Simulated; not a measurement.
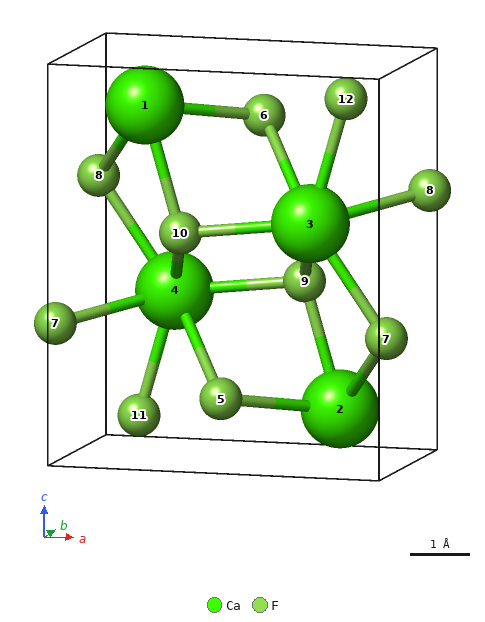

Figure 1. The structure (ball-and-stick view of the cell of the calculation, seen slightly off an axis; atoms are numbered from 1 in the order of the input).

CaF₂: field-gradient calculation

CaF₂ (12 atoms in the cell), computed with DFT, PBE, plane-wave PAW, default files, scalar-relativistic, no spin polarisation.

The structure derives from a Materials Project entry. Figures and captions count atoms from 1; the log counts them from 0 in places.

The program's output
```
Engine: dft, aarch64-unknown-linux-gnu
Pseudopotentials: kind: paw
Pseudopotential: Ca, paw, valence charge 10, recommended cutoff 420 eV (normal), Ca.paw
Pseudopotential: F, paw, valence charge 7, recommended cutoff 420 eV (normal), F.paw
Functional definition: PBE
  parameter kappa = 0.804
  parameter beta = 0.06672455060314922
  exchange = pbe_x(kappa = kappa, mu = beta*pi^2/3)
  correlation = pbe_c(beta = beta)
Crystal: 12 atoms, lattice volume = 147.730 Å³
Basis set: ecut = 420 eV, 2875 PW (Γ), exchange–correlation on 80×48×96 points (8 copies of the dense FFT grid, shifted against one another)
Bands: 60, of which v1, the nominal top of the filled ones, is band 48 counted from 1 (47 counted from 0)
Symmetry: 8 space group operations
Space group: Pnma (ITA 62), of the structure as read, at distance tolerance 5.3e-5 Å
k-points: 45 of 160
Non-local potential: Ca, projectors of the file, l = 0: 3, l = 1: 2, l = 2: 2
Non-local potential: F, projectors of the file, l = 0: 2, l = 1: 2, l = 2: 1
PAW form: soft (Blöchl's): semilocal exchange-correlation on the pseudo side does not see the compensation charge
PAW one-centre angular grid: Ca, 110 points (default); XC on 64 Gauss nodes
PAW one-centre angular grid: F, 110 points (default); XC on 64 Gauss nodes
Initial density: superposition of atomic densities (neutral atoms: chi_scale 0, normalization atom), corrected by the library's trained network
Initial wavefunctions: pseudopotential atomic-orbital guess
Functional: x = pbe(κ = 0.804, μ = 0.2195149727645171), c = pbe(β = 0.06672455060314922)
SCF iter   1: F=—  HF=-13758.535010 eV  |F-HF|=—  |Δ(HF+E_count)|=         —  Δρ=9.08e-4  dr2=7.76e-4  ethr=1.77e-3  ⟨swp⟩=9.8  Hψ=13193  notcnv=0  defer=2
preconditioner: auto → Resta (q_TF=auto, 2.539 Å⁻¹)  ε∞=3.5  [insulator: Δε(μ)=7.799 eV  Ē_g=18.279 eV  σ=0.010 eV  W_gap=1.00  n_scr=42 (ndim 8)  ℏωp=28.7 eV  f_vac=0.011  D(μ)=0.00/eV (n_scr^D=0)  ε∞_Penn≈3.5]
SCF iter   2: F=—  HF=-13758.536793 eV  |F-HF|=—  |Δ(HF+E_count)|=   1.78e-3  Δρ=5.15e-4  dr2=1.98e-4  ethr=8.09e-7  ⟨swp⟩=3.0  Hψ=5904  notcnv=0  defer=287
SCF iter   3: F=—  HF=-13758.537093 eV  |F-HF|=—  |Δ(HF+E_count)|=   2.99e-4  Δρ=2.26e-4  dr2=3.68e-5  ethr=2.06e-7  ⟨swp⟩=2.0  Hψ=4389  notcnv=0  defer=287
SCF iter   4: F=—  HF=-13758.537205 eV  |F-HF|=—  |Δ(HF+E_count)|=   1.13e-4  Δρ=6.63e-5  dr2=4.73e-6  ethr=3.84e-8  ⟨swp⟩=2.0  Hψ=4389  notcnv=0  defer=287
SCF iter   5: F=—  HF=-13758.537211 eV  |F-HF|=—  |Δ(HF+E_count)|=   5.24e-6  Δρ=1.62e-5  dr2=3.04e-7  ethr=4.92e-9  ⟨swp⟩=2.4  Hψ=4237  notcnv=0  defer=287
SCF iter   6: F=-13758.537211 eV  HF=-13758.537211 eV  |F-HF|=3.56e-8  |Δ(HF+E_count)|=   4.49e-7  Δρ=8.52e-6  dr2=5.99e-8  ethr=1.04e-10  ⟨swp⟩=14.8  Hψ=18976  notcnv=0
SCF 1 converged in 6 iterations: F = -13758.537211 eV  dr2 = 5.99e-8
  greatest PAW one-centre occupation: 0.995 electrons in one spin orbital (limit 2), on the Ca atom at site 3 (counted from 0), in its partial waves of l = 0
```

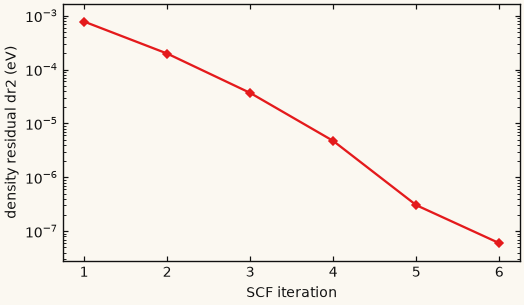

Figure 2. Convergence of the self-consistent field: density residual dr2 against the SCF iteration. The residual falls at every step.

```
SCF converged after 6 iterations
Free energy (F): -13758.537211 eV
Harris-Foulkes:  -13758.537211 eV  (|F-HF|=3.56e-8)
Internal energy: -13758.537211 eV  (E = F + TS)
E sigma→0 (E₀):  -13758.537211 eV
Fermi energy:    8.325842 eV
--- Per-component energies (eV) ---
  E_band       = -643.871156
  E_kinetic    = 2777.598496
  E_local      = -6472.725880  (includes V_loc(G=0)·N_el)
  E_nonlocal   = 840.741487
  E_hartree    = 2256.691490
  E_xc         = -1196.765562
  E_vxc        = -1515.342023  (∫ρ·V_xc dr)
  E_paw        = -5038.437503  (= ΣΔE_a)
  E_vpaw       = -787.558125  (= ΣTr[D̂ρ^β])
  E_aug_tail   = 0.016457  (compensation charges beyond the density's cutoff)
  E_ewald      = -6925.656195
  E_smearing   = -0.000000  (= −TS)
  E_closure    = 0.000000  (closes the sum)
  Σ components = -13758.537211   (vs F -13758.537211, Δ=0.00e0)
--- Forces (eV/Å), atoms counted from 1 ---
  atom   1  Ca     0.01749681    -0.00000000     0.03068254
  atom   2  Ca    -0.01749681     0.00000000    -0.03068254
  atom   3  Ca     0.01749681    -0.00000000    -0.03068254
  atom   4  Ca    -0.01749681     0.00000000     0.03068254
  atom   5  F      0.00189184     0.00000000    -0.03745485
  atom   6  F     -0.00189184    -0.00000000     0.03745485
  atom   7  F      0.00189184     0.00000000     0.03745485
  atom   8  F     -0.00189184     0.00000000    -0.03745485
  atom   9  F     -0.00243723     0.00000000    -0.00723331
  atom  10  F      0.00243723     0.00000000     0.00723331
  atom  11  F     -0.00243723     0.00000000     0.00723331
  atom  12  F      0.00243723     0.00000000    -0.00723331
  max |Σ_I F_I| component: 8.67e-18 eV/Å
--- Stress (GPa, compression-positive) ---
        3.527152       0.000000       0.000000
        0.000000       3.496538       0.000000
        0.000000       0.000000       3.261918
  P = ⅓ Tr σ = 3.4285 GPa (34.285 kbar)
--- PAW observables at the nuclei: V_zz in 10²¹ V/m², potentials from the cell's mean, atoms counted from 1 ---
  atom   1  Ca V_zz =    -1.763168   η = 0.7306   by run symmetry: allowed   C_q = +1.7394 MHz
            electrostatic potential = -2215.107497 V   contact ρ = 41252.433714 e/Å³
  atom   2  Ca V_zz =    -1.763168   η = 0.7306   by run symmetry: allowed   C_q = +1.7394 MHz
            electrostatic potential = -2215.107497 V   contact ρ = 41252.433714 e/Å³
  atom   3  Ca V_zz =    -1.763168   η = 0.7306   by run symmetry: allowed   C_q = +1.7394 MHz
            electrostatic potential = -2215.107497 V   contact ρ = 41252.433714 e/Å³
  atom   4  Ca V_zz =    -1.763168   η = 0.7306   by run symmetry: allowed   C_q = +1.7394 MHz
            electrostatic potential = -2215.107497 V   contact ρ = 41252.433714 e/Å³
  atom   5  F  V_zz =    -1.523805   η = 0.1499   by run symmetry: allowed
            electrostatic potential = -739.053418 V   contact ρ = 3126.680988 e/Å³
  atom   6  F  V_zz =    -1.523805   η = 0.1499   by run symmetry: allowed
            electrostatic potential = -739.053418 V   contact ρ = 3126.680988 e/Å³
  atom   7  F  V_zz =    -1.523805   η = 0.1499   by run symmetry: allowed
            electrostatic potential = -739.053418 V   contact ρ = 3126.680988 e/Å³
  atom   8  F  V_zz =    -1.523805   η = 0.1499   by run symmetry: allowed
            electrostatic potential = -739.053418 V   contact ρ = 3126.680988 e/Å³
  atom   9  F  V_zz =    +1.560070   η = 0.1668   by run symmetry: allowed
            electrostatic potential = -738.853756 V   contact ρ = 3126.402000 e/Å³
  atom  10  F  V_zz =    +1.560070   η = 0.1668   by run symmetry: allowed
            electrostatic potential = -738.853756 V   contact ρ = 3126.402000 e/Å³
  atom  11  F  V_zz =    +1.560070   η = 0.1668   by run symmetry: allowed
            electrostatic potential = -738.853756 V   contact ρ = 3126.402000 e/Å³
  atom  12  F  V_zz =    +1.560070   η = 0.1668   by run symmetry: allowed
            electrostatic potential = -738.853756 V   contact ρ = 3126.402000 e/Å³
--- Band table (eV; the first three rows and the last of 45) ---
  k-point 0: bands = ["-31.6918", "-31.6487", "-31.6464", "-31.6417", "-16.1325", "-15.7950", "-15.7223", "-15.3302", "-15.3084", "-15.0958", "-14.9087", "-14.8411", "-12.6876", "-12.6716", "-12.6332", "-12.6054", "-12.5922", "-12.5907", "-12.5878", "-12.5339", "-12.3699", "-12.3546", "-12.0960", "-11.9287", "2.1377", "2.2049", "2.2068", "2.3027", "2.5780", "2.6172", "2.7227", "2.7654", "2.8170", "2.8256", "3.0625", "3.2269", "3.2598", "3.6102", "3.6151", "3.6352", "3.6977", "3.7045", "3.9141", "4.0482", "4.1458", "4.3391", "4.3510", "4.4200", "12.2289", "12.4268", "12.9420", "13.0807", "13.5990", "13.6941", "13.8283", "13.9449", "13.9878", "14.1756", "14.3823", "14.3979"]
  k-point 1: bands = ["-31.6871", "-31.6600", "-31.6408", "-31.6407", "-16.0860", "-15.8002", "-15.7279", "-15.3910", "-15.3014", "-15.1237", "-14.8912", "-14.8400", "-12.6636", "-12.6213", "-12.6191", "-12.5979", "-12.5923", "-12.5899", "-12.5845", "-12.5226", "-12.3872", "-12.2904", "-12.1688", "-11.9885", "2.0784", "2.0955", "2.2662", "2.2909", "2.5877", "2.6283", "2.7050", "2.7514", "2.8907", "2.9479", "3.1583", "3.3106", "3.3123", "3.3566", "3.5753", "3.6710", "3.6962", "3.8153", "3.9444", "4.0759", "4.1551", "4.2345", "4.2943", "4.3322", "12.5262", "12.5898", "12.9724", "13.0814", "13.4106", "13.5241", "13.9708", "13.9831", "14.0050", "14.1427", "14.2245", "14.3466"]
  k-point 2: bands = ["-31.6749", "-31.6749", "-31.6394", "-31.6394", "-15.9579", "-15.9579", "-15.5630", "-15.5630", "-15.2212", "-15.2212", "-14.8518", "-14.8518", "-12.6431", "-12.6431", "-12.6098", "-12.6098", "-12.5855", "-12.5855", "-12.4739", "-12.4739", "-12.3542", "-12.3542", "-12.1342", "-12.1342", "2.0432", "2.0432", "2.2589", "2.2589", "2.6642", "2.6642", "2.6881", "2.6881", "3.0856", "3.0856", "3.0989", "3.0989", "3.4417", "3.4417", "3.6930", "3.6930", "3.7260", "3.7260", "3.9415", "3.9415", "4.1604", "4.1604", "4.2707", "4.2707", "12.9448", "12.9448", "13.0712", "13.0712", "13.1515", "13.1515", "14.0484", "14.0484", "14.0664", "14.0664", "14.4341", "14.4341"]
  k-point 44: bands = ["-31.6377", "-31.6377", "-31.6310", "-31.6310", "-15.8784", "-15.8784", "-15.8191", "-15.8191", "-15.0328", "-15.0328", "-14.9963", "-14.9963", "-12.7373", "-12.7373", "-12.7164", "-12.7164", "-12.6065", "-12.6065", "-12.5832", "-12.5832", "-12.1921", "-12.1921", "-12.1211", "-12.1211", "1.9558", "1.9558", "2.0009", "2.0009", "2.4263", "2.4263", "2.4291", "2.4291", "2.9410", "2.9410", "3.2088", "3.2088", "3.7527", "3.7527", "3.7788", "3.7788", "3.8657", "3.8657", "3.9550", "3.9550", "4.1850", "4.1850", "4.1855", "4.1855", "13.4934", "13.4934", "13.6232", "13.6232", "13.9847", "13.9847", "14.1452", "14.1452", "14.3681", "14.3681", "14.4972", "14.4972"]
--- Löwdin populations: 12 sites ---
  site symbol       q [e]
     0     Ca      8.2680
     1     Ca      8.2680
     2     Ca      8.2680
     3     Ca      8.2680
     4      F      7.7597
     5      F      7.7597
     6      F      7.7597
     7      F      7.7597
     8      F      7.7603
     9      F      7.7603
    10      F      7.7603
    11      F      7.7603
  spilling = 0.008835 (of n_electrons = 96.000000)
```

File populations.tsv
```
# site	symbol	l	j	q
# orbitals = lowdin
# n_electrons = 96.000000
# spilling = 0.008835
0	Ca	0_3S	-	1.986861
0	Ca	0_4S	-	0.290706
0	Ca	1_3P	-	5.990451
1	Ca	0_3S	-	1.986861
1	Ca	0_4S	-	0.290706
1	Ca	1_3P	-	5.990451
2	Ca	0_3S	-	1.986861
2	Ca	0_4S	-	0.290706
2	Ca	1_3P	-	5.990451
3	Ca	0_3S	-	1.986861
3	Ca	0_4S	-	0.290706
3	Ca	1_3P	-	5.990451
4	F	0_2S	-	1.937288
4	F	1_2P	-	5.822365
5	F	0_2S	-	1.937288
5	F	1_2P	-	5.822365
6	F	0_2S	-	1.937288
6	F	1_2P	-	5.822365
7	F	0_2S	-	1.937288
7	F	1_2P	-	5.822365
8	F	0_2S	-	1.931194
8	F	1_2P	-	5.829097
9	F	0_2S	-	1.931194
9	F	1_2P	-	5.829097
10	F	0_2S	-	1.931194
10	F	1_2P	-	5.829097
11	F	0_2S	-	1.931194
11	F	1_2P	-	5.829097
```

File v_z.tsv
```
# z_ang	v_es[eV]	v_tot[eV]
# format = dft-planar-average/11
# xc	pbe
# density_cutoff_ev	1680
# datasets	Ca=:simpson_from_first_knot:soft	F=:simpson_from_first_knot:soft
# lattice	5.929098330	0.000000000	0.000000000
# lattice	0.000000000	3.563617070	0.000000000
# lattice	0.000000000	0.000000000	6.991781860
# sites	12
# site	20	1.476758624	0.890904267	6.209686525
# site	20	4.452339706	2.672712802	0.782095335
# site	20	4.441307789	0.890904267	4.277986265
# site	20	1.487790541	2.672712802	2.713795595
# site	9	2.837572959	0.890904267	1.158798279
# site	9	3.091525371	2.672712802	5.832983581
# site	9	5.802122124	0.890904267	2.337092651
# site	9	0.126976206	2.672712802	4.654689209
# site	9	3.815311097	2.672712802	2.981861770
# site	9	2.113787233	0.890904267	4.009920090
# site	9	0.850761932	2.672712802	0.514029160
# site	9	5.078336398	0.890904267	6.477752700
0.000000	5.048739e0	-4.705717e0
0.145662	4.732507e0	-5.138398e0
0.291324	3.708050e0	-6.485091e0
0.436986	2.577320e0	-8.045618e0
0.582648	1.471206e0	-9.535523e0
0.728311	7.125459e-1	-1.052292e1
0.873973	7.635395e-1	-1.044822e1
1.019635	1.607427e0	-9.294253e0
1.165297	3.038313e0	-7.347232e0
1.310959	4.436001e0	-5.314972e0
1.456621	5.798224e0	-3.293139e0
1.602283	7.062773e0	-1.510223e0
1.747945	7.581479e0	-7.969001e-1
1.893608	7.062773e0	-1.510223e0
2.039270	5.798224e0	-3.293139e0
2.184932	4.436001e0	-5.314972e0
2.330594	3.038313e0	-7.347232e0
2.476256	1.607427e0	-9.294253e0
2.621918	7.635395e-1	-1.044822e1
2.767580	7.125459e-1	-1.052292e1
2.913242	1.471206e0	-9.535523e0
3.058905	2.577320e0	-8.045618e0
3.204567	3.708050e0	-6.485091e0
3.350229	4.732507e0	-5.138398e0
3.495891	5.048739e0	-4.705717e0
3.641553	4.732507e0	-5.138398e0
3.787215	3.708050e0	-6.485091e0
3.932877	2.577320e0	-8.045618e0
4.078539	1.471206e0	-9.535523e0
4.224202	7.125459e-1	-1.052292e1
4.369864	7.635395e-1	-1.044822e1
4.515526	1.607427e0	-9.294253e0
4.661188	3.038313e0	-7.347232e0
4.806850	4.436001e0	-5.314972e0
4.952512	5.798224e0	-3.293139e0
5.098174	7.062773e0	-1.510223e0
5.243836	7.581479e0	-7.969001e-1
5.389499	7.062773e0	-1.510223e0
5.535161	5.798224e0	-3.293139e0
5.680823	4.436001e0	-5.314972e0
5.826485	3.038313e0	-7.347232e0
5.972147	1.607427e0	-9.294253e0
6.117809	7.635395e-1	-1.044822e1
6.263471	7.125459e-1	-1.052292e1
6.409133	1.471206e0	-9.535523e0
6.554795	2.577320e0	-8.045618e0
6.700458	3.708050e0	-6.485091e0
6.846120	4.732507e0	-5.138398e0
```

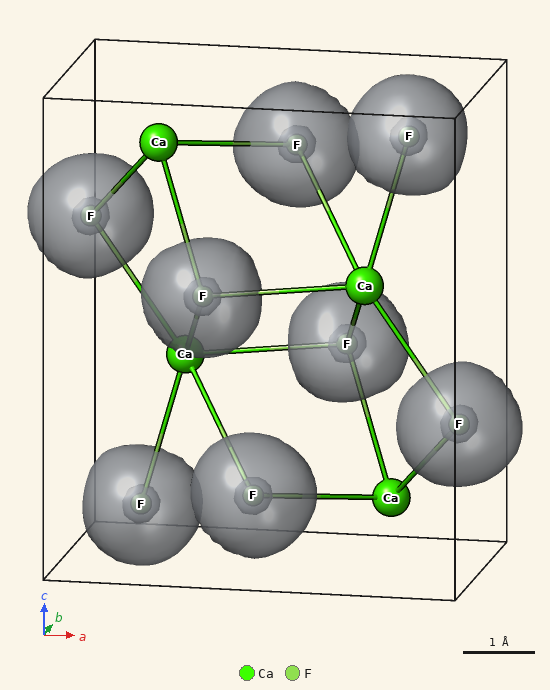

Figure 3. Isosurface of the electron localisation function at 0.65 (grey), seen slightly off an axis. Only the valence region is drawn (cores and ρ < 0.01 e/Å³ removed). Sticks mark near contacts. The outline is the cell set on symmetry axes. In a PAW calculation such maps are meaningful between the atoms, not at the nuclei.

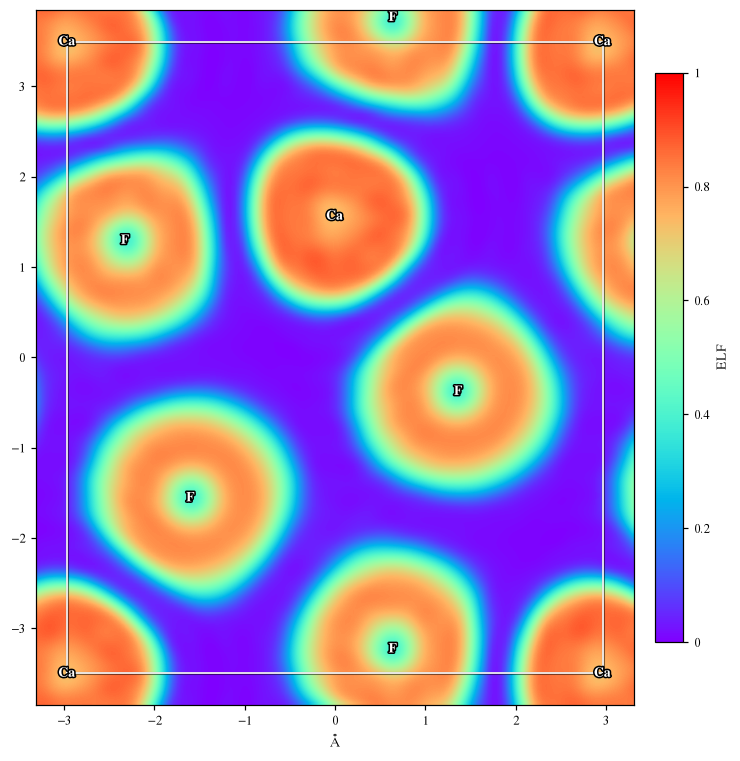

Figure 4. ELF on the (010) plane of the conventional cell. Ca–F (2.29 Å): the ELF peaks at about 0.85 in the valence shell of F, 0.6 Å from its nucleus, and drops to about 0.05 between the two atoms, which marks two separate closed shells. Ca–F (2.37 Å): the ELF is about 0.05 at the midpoint, which marks ionic bonding with no shared pair. The strong features right at Ca lie inside the PAW spheres (semicore, d or f shells) and say nothing about bonding.

This output came from the following input.

The input
```yaml
crystal:
  lattice:
    - [5.92909833, 0.0, 0.0]
    - [0.0, 3.56361707, 0.0]
    - [0.0, 0.0, 6.99178186]
  atoms:
    - { symbol: Ca, position: [0.24906968, 0.25, 0.88814077] }
    - { symbol: Ca, position: [0.75093032, 0.75, 0.11185923] }
    - { symbol: Ca, position: [0.74906968, 0.25, 0.61185923] }
    - { symbol: Ca, position: [0.25093032, 0.75, 0.38814077] }
    - { symbol: F, position: [0.47858423, 0.25, 0.16573719] }
    - { symbol: F, position: [0.52141577, 0.75, 0.83426281] }
    - { symbol: F, position: [0.97858423, 0.25, 0.33426281] }
    - { symbol: F, position: [0.02141577, 0.75, 0.66573719] }
    - { symbol: F, position: [0.64348926, 0.75, 0.42648095] }
    - { symbol: F, position: [0.35651074, 0.25, 0.57351905] }
    - { symbol: F, position: [0.14348926, 0.75, 0.07351905] }
    - { symbol: F, position: [0.85651074, 0.25, 0.92648095] }
kpoints:
  mp_grid: { grid: [5, 8, 4] }
scf:
  occupations: { method: fermi_dirac, width: 0.01 }
hamiltonian:
  xc: pbe
  pseudopotentials: { kind: paw }
output:
  forces: true
  stress: true
  populations: true
  efg: { quadrupole_moments_barn: { Ca: -0.0408 }, contact_densities: true }
  write_density: true
  write_potential: true
  elf: true
  volumetric_format: npy
```

Run as:
```bash
dft run input.yaml --threads 1 --pin off --max-ram 3072MiB --backend cpu --events-out ev --progress --plain --runs-dir out
```

Results in brief

| quantity | value |
| --- | --- |
| outcome | converged |
| space group (tolerance 0.01 Å) | Pnma (62) |
| electrons treated | 96 |
| free energy | −13758.5372 eV |
| Fermi energy | 8.326 eV |
| gap on the k-point mesh | 7.81 eV |
| pressure | 3.43 GPa |
| field gradient V_zz (10²¹ V/m²) | Ca −1.76, Ca −1.76, Ca −1.76, Ca −1.76, F −1.52, F −1.52, F −1.52, F −1.52 (the first 8 of 12 sites) |
| largest force (length of the vector) | 0.038 eV/Å |
| hardware | 1 thread of Arm Neoverse V2, 128 GiB of memory available, shared host |
| wall time | 30 s |
| peak memory | 0.54 GiB |
